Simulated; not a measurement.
# KCo2As2: elastic constants, part 4 of 4

This session takes KCo2As2 and sets out to find the equilibrium cell, tighten the relaxation for response calculations and compute the elastic constants.

DFT PBEsol, scalar-relativistic, plane waves, PAW. Earlier steps stand in the parts before.

## (5) Strained cells: the elastic tensor

input.yaml

```yaml
crystal:
  lattice:
    - [-1.8654025335, 1.8654025335, 6.7113029648]
    - [1.8654025335, -1.8654025335, 6.7113029648]
    - [1.8654025335, 1.8654025335, -6.7113029648]
  atoms:
    - { symbol: K, position: [0.0, 0.0, 0.0] }
    - { symbol: Co, position: [0.75, 0.25, 0.5] }
    - { symbol: Co, position: [0.25, 0.75, 0.5] }
    - { symbol: As, position: [0.3479573245, 0.3479573245, 0.0] }
    - { symbol: As, position: [0.6520426755, 0.6520426755, 0.0] }
basis:
  ecutwfc: 420
kpoints:
  mp_grid: { grid: [14, 14, 14] }
hamiltonian:
  xc: pbesol
scf:
  occupations: { method: fermi_dirac, width: 0.15 }
output:
  forces: true
  stress: true
  eigenvalues: true
elastic:
  mode: relaxed_ion
  amplitude: 0.005
  stencil: two_point
```

The run is started by

```bash
$ dft run input.yaml --threads 2 --pin off --max-ram 5120MiB --backend cpu --events-out ev --progress --plain --runs-dir out
```

Output:

```text
Warning: RAYON_NUM_THREADS=2 ignored (pool sized by the plan → 2); use --threads N
band count auto-derived: 47 (N_el = 73.0; filled up to band 37; 44 by the electrons, moments and atoms)
Engine: dft, aarch64-unknown-linux-gnu
Pseudopotentials: kind: paw
Pseudopotential: K, paw, valence charge 9, recommended cutoff 420 eV (normal), K.paw
Pseudopotential: Co, paw, valence charge 17, recommended cutoff 420 eV (normal), Co.paw
Pseudopotential: As, paw, valence charge 15, recommended cutoff 420 eV (normal), As.paw
Functional definition: PBEsol
  exchange = pbesol_x
  correlation = pbesol_c
Crystal: 5 atoms, lattice volume = 93.414 Å³
Basis set: ecut = 420 eV, 1795 PW (Γ), exchange–correlation on 100×100×100 points (8 copies of the dense FFT grid, shifted against one another)
Bands: 47, of which v1, the nominal top of the filled ones, is band 37 counted from 1 (36 counted from 0)
Symmetry: 16 space group operations
Space group: I4/mmm (ITA 139), of the structure as read, at distance tolerance 4.5e-5 Å
k-points: 244 of 2744
Non-local potential: K, projectors of the file, l = 0: 3, l = 1: 2, l = 2: 2
Non-local potential: Co, projectors of the file, l = 0: 3, l = 1: 2, l = 2: 3, l = 3: 1
Non-local potential: As, projectors of the file, l = 0: 2, l = 1: 2, l = 2: 3, l = 3: 1
PAW form: soft (Blöchl's): semilocal exchange-correlation on the pseudo side does not see the compensation charge
PAW frozen core: K, regenerated for the run's functional, and the local potential with it (the file was generated under x = pbe(κ = 0.804, μ = 0.2195149727645171), c = pbe(β = 0.06672455060314922))
PAW frozen core: Co, regenerated for the run's functional, and the local potential with it (the file was generated under x = pbe(κ = 0.804, μ = 0.2195149727645171), c = pbe(β = 0.06672455060314922))
PAW frozen core: As, regenerated for the run's functional, and the local potential with it (the file was generated under x = pbe(κ = 0.804, μ = 0.2195149727645171), c = pbe(β = 0.06672455060314922))
PAW one-centre angular grid: K, 110 points (default); XC on 64 Gauss nodes
PAW one-centre angular grid: Co, 590 points (default); XC on 64 Gauss nodes
PAW one-centre angular grid: As, 590 points (default); XC on 64 Gauss nodes
Initial density: superposition of atomic densities (neutral atoms: chi_scale 0, normalization atom), corrected by the library's trained network
Initial wavefunctions: pseudopotential atomic-orbital guess
Functional: x = pbesol(κ = 0.804, μ = 0.12345679012345678), c = pbesol(β = 0.046)
SCF iter   1: F=—  HF=-21330.224137 eV  |F-HF|=—  |Δ(HF+E_count)|=         —  Δρ=1.57e-2  dr2=1.54e-1  ethr=1.77e-3  ⟨swp⟩=6.7  Hψ=44273  notcnv=0  defer=78
preconditioner: auto → LDOS  [metal: Δε(μ)=0.020 eV  Ē_g=9.862 eV  σ=0.150 eV  W_gap=0.03  n_scr=32 (ndim 8)  ℏωp=22.7 eV  f_vac=0.053  D(μ)=2.23/eV (n_scr^D=12)  β→1.0]
SCF iter   2: F=—  HF=-21330.254402 eV  |F-HF|=—  |Δ(HF+E_count)|=   3.03e-2  Δρ=2.41e-2  dr2=3.08e-1  ethr=2.11e-4  ⟨swp⟩=2.0  Hψ=24522  notcnv=0  defer=364
SCF iter   3: F=—  HF=-21330.213513 eV  |F-HF|=—  |Δ(HF+E_count)|=   4.09e-2  Δρ=8.90e-3  dr2=4.05e-2  ethr=2.11e-4  ⟨swp⟩=2.0  Hψ=14269  notcnv=0  defer=364
SCF iter   4: F=—  HF=-21330.206722 eV  |F-HF|=—  |Δ(HF+E_count)|=   6.79e-3  Δρ=3.95e-4  dr2=7.37e-5  ethr=5.55e-5  ⟨swp⟩=2.0  Hψ=14056  notcnv=0  defer=364
SCF iter   5: F=—  HF=-21330.206739 eV  |F-HF|=—  |Δ(HF+E_count)|=   1.65e-5  Δρ=7.89e-5  dr2=2.06e-6  ethr=1.01e-7  ⟨swp⟩=2.0  Hψ=20212  notcnv=0  defer=364
SCF iter   6: F=—  HF=-21330.206666 eV  |F-HF|=—  |Δ(HF+E_count)|=   7.30e-5  Δρ=3.53e-5  dr2=1.04e-6  ethr=2.82e-9  ⟨swp⟩=2.0  Hψ=18597  notcnv=0  defer=185
SCF iter   7: F=—  HF=-21330.206666 eV  |F-HF|=—  |Δ(HF+E_count)|=   7.58e-8  Δρ=9.29e-6  dr2=6.05e-8  ethr=1.42e-9  ⟨swp⟩=3.0  Hψ=19990  notcnv=0  defer=184
SCF iter   8: F=—  HF=-21330.206666 eV  |F-HF|=—  |Δ(HF+E_count)|=   1.06e-9  Δρ=8.56e-6  dr2=6.07e-8  ethr=8.29e-11  ⟨swp⟩=2.0  Hψ=13450  notcnv=0  defer=184
SCF iter   9: F=—  HF=-21330.206666 eV  |F-HF|=—  |Δ(HF+E_count)|=   4.05e-9  Δρ=2.21e-6  dr2=2.52e-9  ethr=8.29e-11  ⟨swp⟩=1.0  Hψ=11103  notcnv=0  defer=184
SCF iter  10: F=—  HF=-21330.206666 eV  |F-HF|=—  |Δ(HF+E_count)|=  3.20e-10  Δρ=4.07e-7  dr2=7.04e-11  ethr=3.45e-12  ⟨swp⟩=2.1  Hψ=13658  notcnv=0  defer=184
SCF iter  11: F=—  HF=-21330.206666 eV  |F-HF|=—  |Δ(HF+E_count)|=    0.00e0  Δρ=6.64e-8  dr2=3.88e-12  ethr=9.65e-14 (applied; sched 1.00e-12)  ⟨swp⟩=2.0  Hψ=19122  notcnv=0  defer=364
SCF iter  12: F=—  HF=-21330.206666 eV  |F-HF|=—  |Δ(HF+E_count)|=  3.64e-12  Δρ=1.80e-8  dr2=2.49e-13  ethr=5.31e-15 (applied; sched 1.00e-12)  ⟨swp⟩=2.1  Hψ=14213  notcnv=0  defer=364
SCF iter  13: F=-21330.206666 eV  HF=-21330.206666 eV  |F-HF|=3.64e-12  |Δ(HF+E_count)|=    0.00e0  Δρ=3.19e-9  dr2=1.45e-14  ethr=1.00e-12  ⟨swp⟩=8.8  Hψ=42610  notcnv=0
SCF 1 converged in 13 iterations: F = -21330.206666 eV  dr2 = 1.45e-14
relax step   1: F+E_penalty+E_count = -21330.20666565 eV  Δ(F+E_penalty+E_count) = +0.000e0 eV  max|allowed force component| = 2.492e-4 eV/Å  Δτ_max = 0.0000 Å  (13 SCF iters, accepted)
[... from here on, the SCF cycles and remarks between the steps are left out ...]
relax step   2: F+E_penalty+E_count = -21330.20666565 eV  Δ(F+E_penalty+E_count) = -3.682e-9 eV  max|allowed force component| = 9.225e-5 eV/Å  Δτ_max = 0.0000 Å  (8 SCF iters, accepted)
relax step   3: F+E_penalty+E_count = -21330.20666566 eV  Δ(F+E_penalty+E_count) = -5.930e-10 eV  max|allowed force component| = 5.988e-8 eV/Å  Δτ_max = 0.0000 Å  (6 SCF iters, accepted)
relax step   1: F+E_penalty+E_count = -21330.20539486 eV  Δ(F+E_penalty+E_count) = +0.000e0 eV  max|allowed force component| = 6.534e-2 eV/Å  Δτ_max = 0.0000 Å  (14 SCF iters, accepted)
relax step   2: F+E_penalty+E_count = -21330.20585978 eV  Δ(F+E_penalty+E_count) = -4.649e-4 eV  max|allowed force component| = 1.471e-2 eV/Å  Δτ_max = 0.0045 Å  (11 SCF iters, accepted)
relax step   3: F+E_penalty+E_count = -21330.20587821 eV  Δ(F+E_penalty+E_count) = -1.843e-5 eV  max|allowed force component| = 2.781e-3 eV/Å  Δτ_max = 0.0011 Å  (9 SCF iters, accepted)
relax step   4: F+E_penalty+E_count = -21330.20587882 eV  Δ(F+E_penalty+E_count) = -6.086e-7 eV  max|allowed force component| = 2.022e-3 eV/Å  Δτ_max = 0.0003 Å  (9 SCF iters, accepted)
relax step   5: F+E_penalty+E_count = -21330.20587910 eV  Δ(F+E_penalty+E_count) = -2.791e-7 eV  max|allowed force component| = 1.588e-5 eV/Å  Δτ_max = 0.0001 Å  (8 SCF iters, accepted)
relax step   1: F+E_penalty+E_count = -21330.20542388 eV  Δ(F+E_penalty+E_count) = +0.000e0 eV  max|allowed force component| = 6.249e-2 eV/Å  Δτ_max = 0.0000 Å  (14 SCF iters, accepted)
relax step   2: F+E_penalty+E_count = -21330.20588537 eV  Δ(F+E_penalty+E_count) = -4.615e-4 eV  max|allowed force component| = 2.704e-3 eV/Å  Δτ_max = 0.0042 Å  (11 SCF iters, accepted)
relax step   3: F+E_penalty+E_count = -21330.20588654 eV  Δ(F+E_penalty+E_count) = -1.167e-6 eV  max|allowed force component| = 1.838e-5 eV/Å  Δτ_max = 0.0002 Å  (7 SCF iters, accepted)
relax step   1: F+E_penalty+E_count = -21330.20589977 eV  Δ(F+E_penalty+E_count) = +0.000e0 eV  max|allowed force component| = 7.571e-2 eV/Å  Δτ_max = 0.0000 Å  (14 SCF iters, accepted)
relax step   2: F+E_penalty+E_count = -21330.20629033 eV  Δ(F+E_penalty+E_count) = -3.906e-4 eV  max|allowed force component| = 6.169e-4 eV/Å  Δτ_max = 0.0052 Å  (11 SCF iters, accepted)
relax step   3: F+E_penalty+E_count = -21330.20629036 eV  Δ(F+E_penalty+E_count) = -2.605e-8 eV  max|allowed force component| = 2.010e-6 eV/Å  Δτ_max = 0.0000 Å  (7 SCF iters, accepted)
relax step   1: F+E_penalty+E_count = -21330.20585030 eV  Δ(F+E_penalty+E_count) = +0.000e0 eV  max|allowed force component| = 7.487e-2 eV/Å  Δτ_max = 0.0000 Å  (14 SCF iters, accepted)
relax step   2: F+E_penalty+E_count = -21330.20623895 eV  Δ(F+E_penalty+E_count) = -3.886e-4 eV  max|allowed force component| = 8.867e-4 eV/Å  Δτ_max = 0.0051 Å  (11 SCF iters, accepted)
relax step   3: F+E_penalty+E_count = -21330.20623900 eV  Δ(F+E_penalty+E_count) = -5.427e-8 eV  max|allowed force component| = 2.971e-6 eV/Å  Δτ_max = 0.0001 Å  (7 SCF iters, accepted)
relax step   1: F+E_penalty+E_count = -21330.20616261 eV  Δ(F+E_penalty+E_count) = +0.000e0 eV  max|allowed force component| = 5.359e-2 eV/Å  Δτ_max = 0.0000 Å  (13 SCF iters, accepted)
relax step   2: F+E_penalty+E_count = -21330.20643225 eV  Δ(F+E_penalty+E_count) = -2.696e-4 eV  max|allowed force component| = 1.441e-2 eV/Å  Δτ_max = 0.0032 Å  (9 SCF iters, accepted)
relax step   3: F+E_penalty+E_count = -21330.20645263 eV  Δ(F+E_penalty+E_count) = -2.037e-5 eV  max|allowed force component| = 1.994e-3 eV/Å  Δτ_max = 0.0013 Å  (8 SCF iters, accepted)
relax step   4: F+E_penalty+E_count = -21330.20645310 eV  Δ(F+E_penalty+E_count) = -4.742e-7 eV  max|allowed force component| = 2.883e-5 eV/Å  Δτ_max = 0.0002 Å  (8 SCF iters, accepted)
relax step   1: F+E_penalty+E_count = -21330.20616261 eV  Δ(F+E_penalty+E_count) = +0.000e0 eV  max|allowed force component| = 5.359e-2 eV/Å  Δτ_max = 0.0000 Å  (13 SCF iters, accepted)
relax step   2: F+E_penalty+E_count = -21330.20645294 eV  Δ(F+E_penalty+E_count) = -2.903e-4 eV  max|allowed force component| = 1.282e-3 eV/Å  Δτ_max = 0.0048 Å  (9 SCF iters, accepted)
relax step   3: F+E_penalty+E_count = -21330.20645310 eV  Δ(F+E_penalty+E_count) = -1.597e-7 eV  max|allowed force component| = 1.154e-4 eV/Å  Δτ_max = 0.0001 Å  (7 SCF iters, accepted)
relax step   4: F+E_penalty+E_count = -21330.20645310 eV  Δ(F+E_penalty+E_count) = -1.204e-9 eV  max|allowed force component| = 2.662e-6 eV/Å  Δτ_max = 0.0000 Å  (6 SCF iters, accepted)
relax step   1: F+E_penalty+E_count = -21330.20628297 eV  Δ(F+E_penalty+E_count) = +0.000e0 eV  max|allowed force component| = 3.736e-4 eV/Å  Δτ_max = 0.0000 Å  (13 SCF iters, accepted)
relax step   2: F+E_penalty+E_count = -21330.20628298 eV  Δ(F+E_penalty+E_count) = -9.593e-9 eV  max|allowed force component| = 1.594e-7 eV/Å  Δτ_max = 0.0000 Å  (6 SCF iters, accepted)
relax step   1: F+E_penalty+E_count = -21330.20628297 eV  Δ(F+E_penalty+E_count) = +0.000e0 eV  max|allowed force component| = 3.736e-4 eV/Å  Δτ_max = 0.0000 Å  (13 SCF iters, accepted)
relax step   2: F+E_penalty+E_count = -21330.20628298 eV  Δ(F+E_penalty+E_count) = -8.276e-9 eV  max|allowed force component| = 1.384e-4 eV/Å  Δτ_max = 0.0000 Å  (6 SCF iters, accepted)
relax step   3: F+E_penalty+E_count = -21330.20628298 eV  Δ(F+E_penalty+E_count) = -1.310e-9 eV  max|allowed force component| = 2.787e-8 eV/Å  Δτ_max = 0.0000 Å  (5 SCF iters, accepted)
iter 1 solved again at ethr=1.00e-12 eV; its pass at ethr=3.10e-3 eV (dr2=1.55e-11 eV) is discarded
SCF iter   1: F=—  HF=-21330.206288 eV  |F-HF|=—  |Δ(HF+E_count)|=         —  Δρ=2.01e-7  dr2=1.36e-11  ethr=1.00e-12  ⟨swp⟩=2.9  Hψ=80520  notcnv=0
SCF iter   2: F=—  HF=-21330.206283 eV  |F-HF|=—  |Δ(HF+E_count)|=   5.18e-6  Δρ=2.53e-7  dr2=1.92e-11  ethr=1.86e-14 (applied; sched 1.00e-12)  ⟨swp⟩=3.1  Hψ=48949  notcnv=0
SCF iter   3: F=—  HF=-21330.206283 eV  |F-HF|=—  |Δ(HF+E_count)|=    0.00e0  Δρ=8.97e-8  dr2=1.78e-12  ethr=2.63e-14 (applied; sched 1.00e-12)  ⟨swp⟩=2.0  Hψ=25178  notcnv=0
SCF iter   4: F=—  HF=-21330.206283 eV  |F-HF|=—  |Δ(HF+E_count)|=    0.00e0  Δρ=9.43e-8  dr2=3.47e-12  ethr=2.44e-15 (applied; sched 1.00e-12)  ⟨swp⟩=2.0  Hψ=25391  notcnv=0
SCF iter   5: F=—  HF=-21330.206283 eV  |F-HF|=—  |Δ(HF+E_count)|=    0.00e0  Δρ=6.53e-8  dr2=1.23e-12  ethr=4.75e-15 (applied; sched 1.00e-12)  ⟨swp⟩=1.0  Hψ=20116  notcnv=0
SCF iter   6: F=—  HF=-21330.206283 eV  |F-HF|=—  |Δ(HF+E_count)|=    0.00e0  Δρ=3.16e-8  dr2=2.89e-13  ethr=1.68e-15 (applied; sched 1.00e-12)  ⟨swp⟩=1.0  Hψ=20116  notcnv=0
SCF iter   7: F=-21330.206283 eV  HF=-21330.206283 eV  |F-HF|=0.00e0  |Δ(HF+E_count)|=  3.64e-12  Δρ=3.43e-9  dr2=4.94e-15  ethr=1.00e-12  ⟨swp⟩=2.6  Hψ=63383  notcnv=0
SCF 39 converged in 7 iterations: F = -21330.206283 eV  dr2 = 4.94e-15
SCF converged after 9 iterations
Free energy (F): -21330.206666 eV
Harris-Foulkes:  -21330.206666 eV  (|F-HF|=7.28e-12)
Internal energy: -21330.027273 eV  (E = F + TS)
E sigma→0 (E₀):  -21330.116969 eV
Entropy (-TS):   -0.179393 eV (-35.879 meV/atom)
Fermi energy:    11.018274 eV
--- Per-component energies (eV) ---
  E_band       = -1241.881321
  E_kinetic    = 1376.534003
  E_local      = -14848.635947  (includes V_loc(G=0)·N_el)
  E_nonlocal   = -403.840846
  E_hartree    = 6960.401667
  E_xc         = -608.418004
  E_vxc        = -734.036792  (∫ρ·V_xc dr)
  E_paw        = -7319.156904  (= ΣΔE_a)
  E_vpaw       = -552.705216  (= ΣTr[D̂ρ^β])
  E_aug_tail   = 0.000142  (compensation charges beyond the density's cutoff)
  E_ewald      = -6489.328965
  E_core_change = 2.417581  (= ΣΔE_core)
  E_smearing   = -0.179393  (= −TS)
  E_closure    = -0.000000  (closes the sum)
  Σ components = -21330.206666   (vs F -21330.206666, Δ=0.00e0)
--- Forces (eV/Å), atoms counted from 1 ---
  atom   1  K      0.00000000    -0.00000000     0.00000000
  atom   2  Co    -0.00000000     0.00000000     0.00000000
  atom   3  Co     0.00000000    -0.00000000    -0.00000000
  atom   4  As     0.00000000     0.00000000     0.00000013
  atom   5  As    -0.00000000     0.00000000    -0.00000013
  max |Σ_I F_I| component: 3.04e-18 eV/Å
--- Stress (GPa, compression-positive) ---
        0.001630       0.000000      -0.000000
        0.000000       0.001630       0.000000
       -0.000000      -0.000000      -0.009175
  P = ⅓ Tr σ = -0.0020 GPa (-0.020 kbar)
--- Band table (eV; the first three rows and the last of 244) ---
  k-point 0: bands = ["-83.6886", "-83.6703", "-47.2404", "-47.2404", "-47.1501", "-47.1501", "-47.0200", "-46.9997", "-24.5475", "-24.5446", "-24.5328", "-24.5328", "-24.5322", "-24.5322", "-24.5300", "-24.5284", "-24.5126", "-24.5125", "-19.6457", "-3.3381", "-3.1228", "-3.1228", "-1.8113", "-0.0196", "5.6792", "6.6638", "7.3071", "7.3071", "7.8799", "8.4774", "8.4774", "9.6868", "9.7158", "10.2624", "10.6967", "10.6967", "10.9053", "12.9903", "13.7836", "13.7836", "14.3083", "14.3827", "15.9325", "15.9818", "16.4802", "17.7888", "17.7888"]
[... 3 lines left out ...]
--- Elastic constants: 4 strain directions × 2 members + reference (group order 16) ---
  dense FFT box of the reference and of every strained cell: 50×50×50
  strains applied: 11, 33, 23, 12; error gains: componentwise 1.00 (the most a stress slope's error grows in a printed constant), spectral 1.41 (1 for all six strains in a standard setting)
  reference relaxed by the batch: 3 steps; max|allowed force component| 2.49e-4 eV/Å at the deck's positions, 5.99e-8 at the last accepted step, 1.34e-7 by the solve of record
  largest displacement 1.7e-5 Å; the constants are those of the deck's cell at these positions:
  atoms:
    - { symbol: K, position: [1.2620991060843573e-23, 1.2620991060857501e-23, -1.1230637861870798e-35] }
    - { symbol: Co, position: [0.75, 0.2500000000000001, 0.5] }
    - { symbol: Co, position: [0.2500000000000001, 0.75, 0.5] }
    - { symbol: As, position: [0.3479586007218134, 0.3479586007218134, 4.713565885242599e-37] }
    - { symbol: As, position: [0.6520413992781867, 0.6520413992781867, 1.7757792332371176e-36] }
  C = ∂σ_k/∂η_j (tension-positive GPa; Voigt order 11 22 33 23 13 12):
       107.487     35.450     32.596     -0.000     -0.000     -0.000
        35.450    107.487     32.596      0.000     -0.000     -0.000
        32.585     32.585     55.325      0.000     -0.000     -0.000
         0.000      0.000      0.000     29.367      0.000      0.000
        -0.000      0.000     -0.000     -0.000     29.367      0.000
         0.000     -0.000     -0.000      0.000      0.000     52.562
  reference stress σ⁰ (GPa):     -0.002     -0.002      0.009     -0.000      0.000     -0.000
  C* (energy form; C + prestress term) asymmetry max|C*_kj − C*_jk| = 3.795e-4 GPa — a small one proves nothing (zero by symmetry where the batch's group is 432, −43m or m−3m); a large one is finite-difference/SCF noise where every solve meets its electron count
  moduli (Voigt/Reuss/Hill, GPa): K = 52.40/46.94/49.67   G = 33.57/29.54/31.56   E = 78.12   ν = 0.238
  mechanically stable: yes (min eigenvalue of sym C = 29.37 GPa)
  the stresses are not corrected for the forces that the relaxations left standing (`elastic.f_tol`)
  strain η (Voigt 11):  stress-route row diagonal C_11 = 107.49 GPa, energy-path curvature d²(F+E_count+ΔE)/dδ²/Ω₀ = 107.51 GPa
         δ    σ_11 (GPa)             F (eV)   n_scf  n_hpsi   n_pw
    -5.000e-3      -0.5420      -21330.2058791       7  292367   1838   relax 5 steps, max|allowed force component| 1.59e-5 eV/Å
     5.000e-3       0.5328      -21330.2058865       7  283784   1858   relax 3 steps, max|allowed force component| 1.84e-5 eV/Å
  strain η (Voigt 33):  stress-route row diagonal C_33 = 55.33 GPa, energy-path curvature d²(F+E_count+ΔE)/dδ²/Ω₀ = 55.33 GPa
         δ    σ_33 (GPa)             F (eV)   n_scf  n_hpsi   n_pw
    -5.000e-3      -0.2711      -21330.2062904       7  165783   1840   relax 3 steps, max|allowed force component| 2.01e-6 eV/Å
     5.000e-3       0.2822      -21330.2062390       7  164477   1855   relax 3 steps, max|allowed force component| 2.97e-6 eV/Å
  strain η (Voigt 23):  stress-route row diagonal C_44 = 29.37 GPa, energy-path curvature d²(F+E_count+ΔE)/dδ²/Ω₀ = 29.37 GPa
         δ    σ_23 (GPa)             F (eV)   n_scf  n_hpsi   n_pw
    -5.000e-3      -0.1468      -21330.2064531       7  510744   1854   relax 4 steps, max|allowed force component| 2.88e-5 eV/Å
     5.000e-3       0.1468      -21330.2064531       7  512203   1854   relax 4 steps, max|allowed force component| 2.66e-6 eV/Å
  strain η (Voigt 12):  stress-route row diagonal C_66 = 52.56 GPa, energy-path curvature d²(F+E_count+ΔE)/dδ²/Ω₀ = 52.57 GPa
         δ    σ_12 (GPa)             F (eV)   n_scf  n_hpsi   n_pw
    -5.000e-3      -0.2628      -21330.2062830       7  290624   1848   relax 2 steps, max|allowed force component| 1.59e-7 eV/Å
     5.000e-3       0.2628      -21330.2062830       7  292297   1848   relax 3 steps, max|allowed force component| 2.79e-8 eV/Å
```

It took 31 min on 2 threads of Arm Neoverse V2, shared host; peak memory 2.5 GiB.

What follows for a polycrystal (Hill averages; density 5.454 g/cm³):

| quantity | value |
| --- | --- |
| bulk modulus B | 49.7 GPa |
| shear modulus G | 31.6 GPa |
| B/G | 1.57 |
| universal anisotropy index | 0.80 |
| sound speeds v_l, v_t | 4101, 2405 m/s |
| Debye temperature Θ | 299 K |

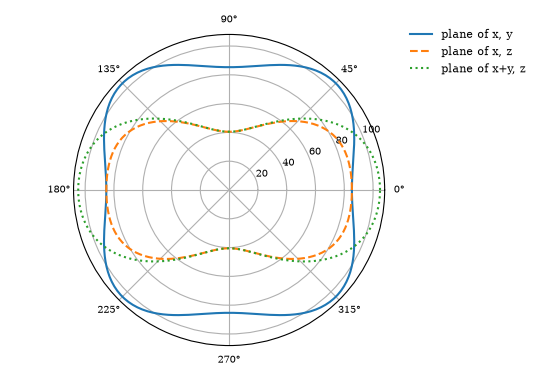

Young's modulus (GPa, as the radius) by direction in planes through the Cartesian axes; the angle runs from the first direction named to the second, and planes that repeat another are left out.

## (6) Summary of results

The summary covers parts 1 to 4. Changes of volume or cell count from the first structure of part 1.

| quantity | value |
| --- | --- |
| relaxed cell (conventional) | a = 3.731 Å, b = 3.731 Å, c = 13.423 Å, α = 90.00°, β = 90.00°, γ = 90.00° |
| space group (0.01 Å) | I4/mmm (No. 139) |
| volume | 18.68 Å³/atom |
| formation energy (elements from runs with the same settings, not shown) | -0.41 eV/atom |
| C11, C12, C44 (relaxed-ion) | 107, 35, 29 GPa |
| C33, C13, C66 (relaxed-ion) | 55, 33, 53 GPa |
| B, G, E (Hill) (relaxed-ion) | 50, 32, 78 GPa |
| Poisson ratio (relaxed-ion) | 0.24 |
| Debye temperature | 299 K |

The cell shrank by 2.1 % in volume on relaxing. Against the measured lattice constant a of KCo2As2, 3.8102 Å (295 K; powder; “Physical properties and electronic structure of single-crystal KCo2As2”, 2020, arxiv:2010.03447), the calculated 3.731 Å is off by -2.1 %. 3 values of this kind are on record (3.805 to 3.813 Å); this one was drawn at random among those near their median, those with a stated uncertainty first. A measured lattice constant c of KCo2As2 is 13.563 Å (295 K; powder; “Physical properties and electronic structure of single-crystal KCo2As2”, 2020, arxiv:2010.03447); the calculated 13.423 Å misses it by -1.0 %. 3 values of this kind are on record (13.563 to 13.58 Å); this one was drawn at random among those near their median, those with a stated uncertainty first. That is the cell relaxed with PBEsol, without thermal expansion or zero-point motion. The tensor is positive definite (least eigenvalue 29 GPa), so the crystal resists every homogeneous strain. B/G = 1.57 lies under 1.75, which by Pugh's rule of thumb suggests brittle behaviour; Young's modulus ranges from about 40 to 105 GPa with direction. A measured Debye temperature of KCo2As2 is 266 K (“KCo2As2: A New Portal for the Physics of High-Purity Metals”, 2022, arxiv:2201.10325); the calculated 299 K misses it by +12.5 %. Spin polarisation is off in the runs that give these values; a magnetic solution could lie lower.
